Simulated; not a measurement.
## Rb_Al in AlN (F-43m), charge −2

How does the lattice of AlN (F-43m) respond to Rb_Al at charge −2, and which states lie at the filling edge? The model is a cell of 54 host atoms with 1 Al taken out and 1 Rb put in.

Calculated with an electronic-structure code; plane-wave PAW DFT, r2SCAN; relaxation and single points of a defect supercell at fixed charge in a uniform background.

## (1) The starting structure

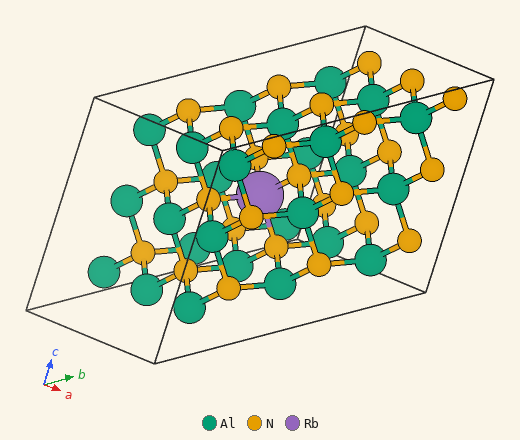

Start, viewed slightly off an axis; aluminium teal, nitrogen orange, rubidium purple.

The cell holds 54 atoms: 26 Al, 27 N and 1 Rb. Cell: a = 9.269 Å, b = 9.269 Å, c = 9.269 Å, α = 60.0°, β = 60.0°, γ = 60.0°. It derives from AlN (space group F-43m). Nearest the centre at fractional (0.333, 0.667, 0.667): Rb35 at 0.00 Å, N34 at 1.89 Å, N30 at 1.89 Å, N18 at 1.89 Å, N36 at 1.89 Å, Al23 at 3.09 Å, Al31 at 3.09 Å, Al5 at 3.09 Å. The cell carries charge −2.

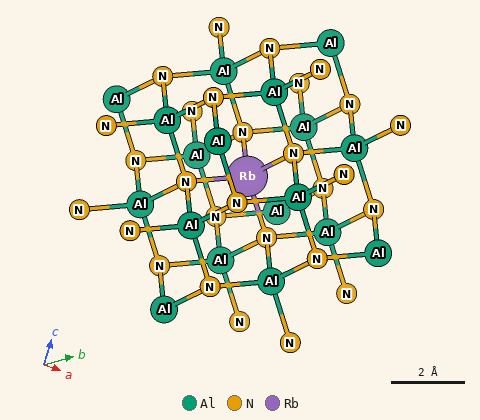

The atoms within 5 Å of the centre.

Coordinates:

```xyz
54
Lattice="0.0000 6.5542 6.5542 6.5542 0.0000 6.5542 6.5542 6.5542 0.0000" Properties=species:S:1:pos:R:3 pbc="T T T"
Al    0.0000    0.0000    0.0000
N     1.0924    1.0924    1.0924
Al    2.1847    2.1847    0.0000
N     3.2771    3.2771    1.0924
Al    4.3695    4.3695    0.0000
N     5.4618    5.4618    1.0924
Al    2.1847    0.0000    2.1847
N     3.2771    1.0924    3.2771
Al    4.3695    2.1847    2.1847
N     5.4618    3.2771    3.2771
Al    6.5542    4.3695    2.1847
N     7.6466    5.4618    3.2771
Al    4.3695    0.0000    4.3695
N     5.4618    1.0924    5.4618
Al    6.5542    2.1847    4.3695
N     7.6466    3.2771    5.4618
Al    8.7389    4.3695    4.3695
N     9.8313    5.4618    5.4618
Al    0.0000    2.1847    2.1847
N     1.0924    3.2771    3.2771
Al    2.1847    4.3695    2.1847
N     3.2771    5.4618    3.2771
Al    4.3695    6.5542    2.1847
N     5.4618    7.6466    3.2771
Al    2.1847    2.1847    4.3695
N     3.2771    3.2771    5.4618
Al    4.3695    4.3695    4.3695
N     5.4618    5.4618    5.4618
Al    6.5542    6.5542    4.3695
N     7.6466    7.6466    5.4618
Al    4.3695    2.1847    6.5542
N     5.4618    3.2771    7.6466
Al    6.5542    4.3695    6.5542
N     7.6466    5.4618    7.6466
Rb    8.7389    6.5542    6.5542
N     9.8313    7.6466    7.6466
Al    0.0000    4.3695    4.3695
N     1.0924    5.4618    5.4618
Al    2.1847    6.5542    4.3695
N     3.2771    7.6466    5.4618
Al    4.3695    8.7389    4.3695
N     5.4618    9.8313    5.4618
Al    2.1847    4.3695    6.5542
N     3.2771    5.4618    7.6466
Al    4.3695    6.5542    6.5542
N     5.4618    7.6466    7.6466
Al    6.5542    8.7389    6.5542
N     7.6466    9.8313    7.6466
Al    4.3695    4.3695    8.7389
N     5.4618    5.4618    9.8313
Al    6.5542    6.5542    8.7389
N     7.6466    7.6466    9.8313
Al    8.7389    8.7389    8.7389
N     9.8313    9.8313    9.8313
```

Known beforehand: the electronic dielectric constant, 4.64, and the static one, 8.51, computed on the host (DFPT, PBEsol, on the r2SCAN cell), and a cell off the functional's own equilibrium shifts the ionic part.

The cell's shortest repeat is 9.3 Å.

## (2) Relaxation, r2SCAN

Each atom starts 0.05 Å or so off its site in a random direction: a symmetric start keeps its symmetry, and would miss off-centre moves and Jahn–Teller distortions. Forces are taken at one point at (¼, ¼, ¼). The cell holds 2 electrons more than the neutral one, with a uniform background that keeps it neutral on the whole.

The input, qm2.relax/input.yaml:

```yaml
crystal:
  lattice:
    - [0.0, 6.55418986, 6.55418986]
    - [6.55418986, 0.0, 6.55418986]
    - [6.55418986, 6.55418986, 0.0]
  atoms:
    - { symbol: Al, position: [0.0, 0.0, 0.0] }
    - { symbol: "N", position: [0.08333333, 0.08333333, 0.08333333] }
    - { symbol: Al, position: [0.0, 0.0, 0.33333333] }
    - { symbol: "N", position: [0.08333333, 0.08333333, 0.41666667] }
    - { symbol: Al, position: [0.0, 0.0, 0.66666667] }
    - { symbol: "N", position: [0.08333333, 0.08333333, 0.75] }
    - { symbol: Al, position: [0.0, 0.33333333, 0.0] }
    - { symbol: "N", position: [0.08333333, 0.41666667, 0.08333333] }
    - { symbol: Al, position: [0.0, 0.33333333, 0.33333333] }
    - { symbol: "N", position: [0.08333333, 0.41666667, 0.41666667] }
    - { symbol: Al, position: [0.0, 0.33333333, 0.66666667] }
    - { symbol: "N", position: [0.08333333, 0.41666667, 0.75] }
    - { symbol: Al, position: [0.0, 0.66666667, 0.0] }
    - { symbol: "N", position: [0.08333333, 0.75, 0.08333333] }
    - { symbol: Al, position: [0.0, 0.66666667, 0.33333333] }
    - { symbol: "N", position: [0.08333333, 0.75, 0.41666667] }
    - { symbol: Al, position: [0.0, 0.66666667, 0.66666667] }
    - { symbol: "N", position: [0.08333333, 0.75, 0.75] }
    - { symbol: Al, position: [0.33333333, 0.0, 0.0] }
    - { symbol: "N", position: [0.41666667, 0.08333333, 0.08333333] }
    - { symbol: Al, position: [0.33333333, 0.0, 0.33333333] }
    - { symbol: "N", position: [0.41666667, 0.08333333, 0.41666667] }
    - { symbol: Al, position: [0.33333333, 0.0, 0.66666667] }
    - { symbol: "N", position: [0.41666667, 0.08333333, 0.75] }
    - { symbol: Al, position: [0.33333333, 0.33333333, 0.0] }
    - { symbol: "N", position: [0.41666667, 0.41666667, 0.08333333] }
    - { symbol: Al, position: [0.33333333, 0.33333333, 0.33333333] }
    - { symbol: "N", position: [0.41666667, 0.41666667, 0.41666667] }
    - { symbol: Al, position: [0.33333333, 0.33333333, 0.66666667] }
    - { symbol: "N", position: [0.41666667, 0.41666667, 0.75] }
    - { symbol: Al, position: [0.33333333, 0.66666667, 0.0] }
    - { symbol: "N", position: [0.41666667, 0.75, 0.08333333] }
    - { symbol: Al, position: [0.33333333, 0.66666667, 0.33333333] }
    - { symbol: "N", position: [0.41666667, 0.75, 0.41666667] }
    - { symbol: Rb, position: [0.33333333, 0.66666667, 0.66666667] }
    - { symbol: "N", position: [0.41666667, 0.75, 0.75] }
    - { symbol: Al, position: [0.66666667, 0.0, 0.0] }
    - { symbol: "N", position: [0.75, 0.08333333, 0.08333333] }
    - { symbol: Al, position: [0.66666667, 0.0, 0.33333333] }
    - { symbol: "N", position: [0.75, 0.08333333, 0.41666667] }
    - { symbol: Al, position: [0.66666667, 0.0, 0.66666667] }
    - { symbol: "N", position: [0.75, 0.08333333, 0.75] }
    - { symbol: Al, position: [0.66666667, 0.33333333, 0.0] }
    - { symbol: "N", position: [0.75, 0.41666667, 0.08333333] }
    - { symbol: Al, position: [0.66666667, 0.33333333, 0.33333333] }
    - { symbol: "N", position: [0.75, 0.41666667, 0.41666667] }
    - { symbol: Al, position: [0.66666667, 0.33333333, 0.66666667] }
    - { symbol: "N", position: [0.75, 0.41666667, 0.75] }
    - { symbol: Al, position: [0.66666667, 0.66666667, 0.0] }
    - { symbol: "N", position: [0.75, 0.75, 0.08333333] }
    - { symbol: Al, position: [0.66666667, 0.66666667, 0.33333333] }
    - { symbol: "N", position: [0.75, 0.75, 0.41666667] }
    - { symbol: Al, position: [0.66666667, 0.66666667, 0.66666667] }
    - { symbol: "N", position: [0.75, 0.75, 0.75] }
  host:
    repeats: [3, 3, 3]
    atoms:
      - { symbol: Al, position: [0.0, 0.0, 0.0] }
      - { symbol: "N", position: [0.25, 0.25, 0.25] }
total_charge: -2
basis:
  ecutwfc: 500
  xc_grid: 2
hamiltonian:
  xc: r2scan
  pseudopotentials: { kind: paw, paw: { folder: soft_1 } }
kpoints:
  mp_grid: { grid: [1, 1, 1], shift: [0.25, 0.25, 0.25] }
scf:
  occupations: { method: fixed }
  max_iter: 80
output:
  forces: true
  charged_corrections:
    epsilon: 4.64
    static_epsilon: 8.51
    defect_position: [0.333333, 0.666667, 0.666667]
relax:
  f_tol: 0.02
  max_steps: 80
  random_displacement: { amplitude: 0.05, seed: 6610 }
checkpoint:
  write: "../qm2.relax.run"
  compress: false
  write_wavefunctions: true
  write_every: 100000
```

Launch:

```
> dft run input.yaml --threads 4 --pin off --max-ram 7536MiB --backend cpu --events-out ev --progress --plain --runs-dir out
```

Numbers of over 12 decimals in the logs are rounded to 6 here.

The log of the run:

```text
[... repeated set-up lines and file paths are left out, and long positions are rounded to six places ...]
Engine: dft, aarch64-unknown-linux-gnu
Pseudopotentials: kind: paw
Pseudopotential: Al, paw, valence charge 3, recommended cutoff 500 eV (meta_gga), soft_1/Al.paw
Pseudopotential: N, paw, valence charge 5, recommended cutoff 500 eV (meta_gga), soft_1/N.paw
Pseudopotential: Rb, paw, valence charge 9, recommended cutoff 500 eV (meta_gga), soft_1/Rb.paw
Functional definition: r2SCAN
  parameter k0 = 0.174
  parameter k1 = 0.065
  parameter a1 = 4.9479
  exchange = r2scan_x(k0 = k0, k1 = k1, a1 = a1)
  correlation = r2scan_c
Crystal: 54 atoms, lattice volume = 563.102 Å³
Basis set: ecut = 500 eV, 14331 PW (Γ), exchange–correlation on 144×144×144 points (8 copies of the dense FFT grid, shifted against one another)
Bands: 166, of which v1, the nominal top of the filled ones, is band 112 counted from 1 (111 counted from 0)
Symmetry: 1 space group operations
k-points: 1
Non-local potential: Al, projectors of the file, l = 0: 2, l = 1: 2, l = 2: 1
Non-local potential: N, projectors of the file, l = 0: 2, l = 1: 2, l = 2: 1
Non-local potential: Rb, projectors of the file, l = 0: 3, l = 1: 2, l = 2: 2
PAW form: soft (Blöchl's): semilocal exchange-correlation on the pseudo side does not see the compensation charge
PAW frozen core: Al, regenerated for the run's functional (the file was generated under x = pbe(κ = 0.804, μ = 0.219515), c = pbe(β = 0.066725))
PAW frozen core: N, regenerated for the run's functional (the file was generated under x = pbe(κ = 0.804, μ = 0.219515), c = pbe(β = 0.066725))
PAW frozen core: Rb, regenerated for the run's functional (the file was generated under x = pbe(κ = 0.804, μ = 0.219515), c = pbe(β = 0.066725))
PAW one-centre angular grid: Al, 302 points (default); XC on 160 Gauss nodes
PAW one-centre angular grid: N, 302 points (default); XC on 160 Gauss nodes
PAW one-centre angular grid: Rb, 302 points (default); XC on 160 Gauss nodes
Initial density: superposition of atomic densities (chi_scale 0.1, normalization cell, long waves kept (reshape's long-wave potential 0.11 eV rms))
Initial wavefunctions: pseudopotential atomic-orbital guess
Functional: x = r2scan, c = r2scan; τ floored in thin density (d = 2e-4 eV/Å³)
SCF iter   1: F=—  HF=-27792.972316 eV  |F-HF|=—  |Δ(HF+E_count)|=         —  Δρ=1.30e-1  dr2=1.33e2  dr2_τ=1.48e1  ethr=3.10e-3  ⟨swp⟩=5.0  Hψ=574  notcnv=0  defer=50
preconditioner: auto → Resta (q_TF=auto, 2.340 Å⁻¹)  ε∞=3.3  [insulator: Δε(μ)=4.813 eV  Ē_g=15.240 eV  n_scr=112 (ndim 8)  ℏωp=23.3 eV  f_vac=0.000  ε∞_Penn≈3.3]
SCF iter   2: F=—  HF=-27762.144794 eV  |F-HF|=—  |Δ(HF+E_count)|=    3.08e1  Δρ=4.76e-2  dr2=1.05e1  dr2_τ=2.71e0  ethr=3.10e-3  ⟨swp⟩=3.0  Hψ=298  notcnv=0  defer=50
SCF iter   3: F=—  HF=-27763.907170 eV  |F-HF|=—  |Δ(HF+E_count)|=    1.76e0  Δρ=2.36e-2  dr2=2.11e0  dr2_τ=1.31e-1  ethr=3.10e-3  ⟨swp⟩=3.0  Hψ=278  notcnv=0  defer=50
SCF iter   4: F=—  HF=-27764.159291 eV  |F-HF|=—  |Δ(HF+E_count)|=   2.52e-1  Δρ=3.73e-3  dr2=6.72e-2  dr2_τ=1.61e-2  ethr=9.43e-4  ⟨swp⟩=3.0  Hψ=278  notcnv=0  defer=50
SCF iter   5: F=—  HF=-27764.163819 eV  |F-HF|=—  |Δ(HF+E_count)|=   4.53e-3  Δρ=1.71e-3  dr2=2.05e-2  dr2_τ=2.76e-3  ethr=3.00e-5  ⟨swp⟩=2.0  Hψ=224  notcnv=0  defer=52
SCF iter   6: F=—  HF=-27764.161191 eV  |F-HF|=—  |Δ(HF+E_count)|=   2.63e-3  Δρ=4.66e-4  dr2=8.50e-4  dr2_τ=7.84e-5  ethr=9.13e-6  ⟨swp⟩=2.0  Hψ=203  notcnv=0  defer=52
SCF iter   7: F=—  HF=-27764.161545 eV  |F-HF|=—  |Δ(HF+E_count)|=   3.54e-4  Δρ=1.32e-4  dr2=9.11e-5  dr2_τ=1.06e-5  ethr=3.80e-7  ⟨swp⟩=2.0  Hψ=253  notcnv=0  defer=52
SCF iter   8: F=—  HF=-27764.161559 eV  |F-HF|=—  |Δ(HF+E_count)|=   1.45e-5  Δρ=4.42e-5  dr2=1.14e-5  dr2_τ=1.64e-6  ethr=4.46e-9  ⟨swp⟩=5.0  Hψ=510  notcnv=0
SCF iter   9: F=-27764.161559 eV  HF=-27764.161560 eV  |F-HF|=2.00e-7  |Δ(HF+E_count)|=   4.85e-7  Δρ=1.02e-5  dr2=5.75e-7  dr2_τ=8.42e-8  ethr=4.46e-9  ⟨swp⟩=4.0  Hψ=398  notcnv=0
SCF 1 converged in 9 iterations: F = -27764.161559 eV  dr2 = 5.75e-7
  greatest PAW one-centre occupation: 0.984 electrons in one spin orbital (limit 2), on the Rb atom at site 34 (counted from 0), in its partial waves of l = 0
relax step   1: F+E_penalty+E_count = -27764.16155947 eV  Δ(F+E_penalty+E_count) = +0.000e0 eV  max|allowed force component| = 7.482e0 eV/Å  Δτ_max = 0.0000 Å  (9 SCF iters, dr2 threshold 1.00e-5 eV, accepted)
[... the SCF cycles and remarks between the steps are left out from here to the last step ...]
relax step   2: F+E_penalty+E_count = -27771.12239116 eV  Δ(F+E_penalty+E_count) = -6.961e0 eV  max|allowed force component| = 3.734e0 eV/Å  Δτ_max = 0.1980 Å  (6 SCF iters, dr2 threshold 1.00e-4 eV, accepted)
relax step   3: F+E_penalty+E_count = -27773.92741619 eV  Δ(F+E_penalty+E_count) = -2.805e0 eV  max|allowed force component| = 5.970e-1 eV/Å  Δτ_max = 0.1960 Å  (6 SCF iters, dr2 threshold 1.00e-4 eV, accepted)
relax step   4: F+E_penalty+E_count = -27773.89198675 eV  Δ(F+E_penalty+E_count) = +3.543e-2 eV  max|allowed force component| = 9.904e-1 eV/Å  Δτ_max = 0.2000 Å  (6 SCF iters, dr2 threshold 2.23e-5 eV, rejected (line search))
relax step   5: F+E_penalty+E_count = -27774.08183888 eV  Δ(F+E_penalty+E_count) = -1.544e-1 eV  max|allowed force component| = 1.851e-1 eV/Å  Δτ_max = 0.0632 Å  (8 SCF iters, accepted)
relax step   6: F+E_penalty+E_count = -27774.09158994 eV  Δ(F+E_penalty+E_count) = -9.751e-3 eV  max|allowed force component| = 9.352e-2 eV/Å  Δτ_max = 0.0107 Å  (5 SCF iters, dr2 threshold 2.14e-6 eV, accepted)
relax step   7: F+E_penalty+E_count = -27774.09164577 eV  Δ(F+E_penalty+E_count) = -5.582e-5 eV  max|allowed force component| = 1.285e-1 eV/Å  Δτ_max = 0.0251 Å  (5 SCF iters, dr2 threshold 8.41e-7 eV, accepted)
relax step   8: F+E_penalty+E_count = -27774.09369174 eV  Δ(F+E_penalty+E_count) = -2.046e-3 eV  max|allowed force component| = 1.447e-2 eV/Å  Δτ_max = 0.0189 Å  (4 SCF iters, dr2 threshold 4.21e-6 eV, accepted)
iter 1 solved again at ethr=1.46e-9 eV; its pass at ethr=3.10e-3 eV (dr2=3.27e-6 eV) is discarded
SCF iter   1: F=—  HF=-27774.093691 eV  |F-HF|=—  |Δ(HF+E_count)|=         —  Δρ=2.83e-5  dr2=3.27e-6  dr2_τ=4.03e-7  ethr=1.46e-9  ⟨swp⟩=1.0  Hψ=391  notcnv=0  defer=50
SCF iter   2: F=—  HF=-27774.093692 eV  |F-HF|=—  |Δ(HF+E_count)|=   9.51e-7  Δρ=1.57e-5  dr2=1.05e-6  dr2_τ=6.16e-8  ethr=1.46e-9  ⟨swp⟩=2.0  Hψ=202  notcnv=0  defer=50
SCF iter   3: F=—  HF=-27774.093692 eV  |F-HF|=—  |Δ(HF+E_count)|=   5.40e-7  Δρ=6.46e-6  dr2=2.16e-7  dr2_τ=3.67e-8  ethr=4.68e-10  ⟨swp⟩=2.0  Hψ=228  notcnv=0  defer=50
SCF iter   4: F=-27774.093692 eV  HF=-27774.093692 eV  |F-HF|=5.71e-10  |Δ(HF+E_count)|=   1.56e-8  Δρ=7.42e-7  dr2=2.46e-9  dr2_τ=1.45e-10  ethr=4.46e-11  ⟨swp⟩=4.0  Hψ=478  notcnv=0
SCF 9 converged in 4 iterations: F = -27774.093692 eV  dr2 = 2.46e-9
relax step   9: F+E_penalty+E_count = -27774.09369247 eV  Δ(F+E_penalty+E_count) = -7.320e-7 eV  max|allowed force component| = 1.343e-2 eV/Å  Δτ_max = 0.0000 Å  (4 SCF iters, accepted)
NSCF: frozen V_eff on 1 k-points
the band table was solved once a step of the walk had ended and its energy, with any forces and stress, was formed, with the checks that follow a solve (938 applications of the Hamiltonian). They found nothing against the state; [...]
iter 1 solved again at ethr=1.10e-12 eV; its pass at ethr=3.10e-3 eV (dr2=2.47e-9 eV) is discarded
SCF iter   1: F=—  HF=-27774.093692 eV  |F-HF|=—  |Δ(HF+E_count)|=         —  Δρ=7.42e-7  dr2=2.46e-9  dr2_τ=1.45e-10  ethr=1.10e-12  ⟨swp⟩=2.0  Hψ=552  notcnv=0
SCF iter   2: F=-27774.093692 eV  HF=-27774.093692 eV  |F-HF|=2.95e-10  |Δ(HF+E_count)|=  6.55e-10  Δρ=4.21e-7  dr2=8.42e-10  dr2_τ=2.71e-11  ethr=1.10e-12  ⟨swp⟩=2.0  Hψ=282  notcnv=0
SCF 10 converged in 2 iterations: F = -27774.093692 eV  dr2 = 8.42e-10
NSCF: frozen V_eff on 1 k-points
the band table was solved once a step of the walk had ended and its energy, with any forces and stress, was formed, with the checks that follow a solve (636 applications of the Hamiltonian). They found nothing against the state; [...]
SCF converged after 2 iterations
Free energy (F): -27774.093692 eV
Harris-Foulkes:  -27774.093692 eV  (|F-HF|=2.95e-10)
Internal energy: -27774.093692 eV  (E = F + TS)
E sigma→0 (E₀):  -27774.093692 eV
Fermi energy:    8.935278 eV
--- Per-component energies (eV) ---
  E_band       = 349.434890
  E_kinetic    = 4487.908098
  E_local      = -6081.009484  (includes V_loc(G=0)·N_el)
  E_nonlocal   = 1367.721322
  E_hartree    = 2220.374567
  E_xc         = -2711.246937
  E_vxc        = -3332.013810  (∫ρ·V_xc dr)
  E_paw        = -18506.643778  (= ΣΔE_a)
  E_vpaw       = -711.170571  (= ΣTr[D̂ρ^β])
  E_aug_tail   = -0.000111  (compensation charges beyond the density's cutoff)
  E_vtau       = 177.250303  (kinetic-family band-sum trace: ∫τ·v_τ [+ j·A + Jᵃ·Aᵃ] dr)
  E_ewald      = -8548.689381
  E_core_change = -2.507988  (= ΣΔE_core)
  E_smearing   = -0.000000  (= −TS)
  E_closure    = -0.000000  (closes the sum)
  E_deformation_potential = -35.226358  (in the stress; not in F)
  Σ components = -27774.093692   (vs F -27774.093692, Δ=0.00e0)
--- Forces (eV/Å), atoms counted from 1 ---
  atom   1  Al    -0.00124556    -0.00329661    -0.00065923
  atom   2  N      0.00279426     0.00194669     0.00101072
  [... 2 atoms left out ...]
  atom   5  Al    -0.00163328     0.00079948     0.00000566
  [... 7 atoms left out ...]
  atom  13  Al    -0.00163838     0.00011567    -0.00027501
  [... 4 atoms left out ...]
  atom  18  N      0.00510128     0.00016256     0.00349152
  [... 4 atoms left out ...]
  atom  23  Al    -0.00575001    -0.00201814    -0.00377038
  [... 6 atoms left out ...]
  atom  30  N     -0.00387653     0.00930872    -0.00758402
  atom  31  Al    -0.00453960    -0.00527074    -0.00084202
  [... 2 atoms left out ...]
  atom  34  N      0.00031558    -0.00343145     0.00716468
  atom  35  Rb     0.01348073     0.00328790     0.01172106
  atom  36  N     -0.00150916    -0.00608864    -0.00763677
  [... 16 atoms left out ...]
  atom  53  Al    -0.00377904    -0.00252369    -0.00232315
  [... 1 atom left out ...]
  max |Σ_I F_I| component: 3.94e-3 eV/Å
--- Charged-cell corrections in eV (Makov–Payne, q = -2.000 e, ε = 8.510) ---
  F (periodic)     = -27774.093692  (uncorrected; the corrections below are reported, never added to it)
  E_corr1          = +1.183667  (monopole, q²α_M/2εL)
  F Makov-Payne    = -27772.910026  (F + E_corr1; no measured alignment; for a localised charge, not one spread in a band: unchecked)
  no potential alignment in this run, which stands beside a crystal: run the host's input off dft write-host-input, and read the two finished runs by dft place-levels (neither reads a slab, a wire or a sheet, whose cell leaves a vacuum)
--- Band table (eV) ---
  k-point 0: bands = ["-17.0665", "-8.7706", "-8.0455", "-7.6553", [... 158 left out ...] "18.6000", "18.6603", "18.6604", "18.7588"]
--- Relaxed structure (9 steps of the walk, 8 accepted, 0 SCFs on fresh bases) ---
  F+E_penalty+E_count = -27774.09369247 eV   max|allowed force component| = 1.343e-2 eV/Å
  atoms:
    - { symbol: Al, position: [0.000611, -0.001096, -0.000914] }
    - { symbol: N, position: [0.083428, 0.083408, 0.083559] }
    [... 2 atoms left out ...]
    - { symbol: Al, position: [-0.006042, 0.000574, 0.669560] }
    [... 7 atoms left out ...]
    - { symbol: Al, position: [-0.006038, 0.669391, 0.000761] }
    [... 4 atoms left out ...]
    - { symbol: N, position: [0.023881, 0.770223, 0.770427] }
    [... 4 atoms left out ...]
    - { symbol: Al, position: [0.335926, -0.000413, 0.669299] }
    [... 6 atoms left out ...]
    - { symbol: N, position: [0.436987, 0.357337, 0.770329] }
    - { symbol: Al, position: [0.335941, 0.669112, -0.000233] }
    [... 2 atoms left out ...]
    - { symbol: N, position: [0.436987, 0.770155, 0.357497] }
    - { symbol: Rb, position: [0.331490, 0.664855, 0.665084] }
    - { symbol: N, position: [0.435509, 0.768674, 0.768847] }
    [... 16 atoms left out ...]
    - { symbol: Al, position: [0.666383, 0.669111, 0.669283] }
    [... 1 atom left out ...]
```

The job ended after 58 s (4 threads of Arm Neoverse V2, shared host; peak memory 1.2 GiB; 3.7 min of CPU time).

[end of part 1 of 2]

[Logs are printed without paths, hosts, clocks, repeated set-up lines and the standing remarks that a program may print on its own settings, such as how far it seeks lower states.]

[Hosts, paths, dates, database ids (printed as entryN), source tags and the programs' standing remarks are cut or masked in the printed files.]

[A defect's name tells the site on which it was built; relaxed atoms can leave that site.]

[For some hosts the program warned that the k-mesh of the response run may be too coarse for force constants and the static dielectric constant; such warnings are not shown here.]
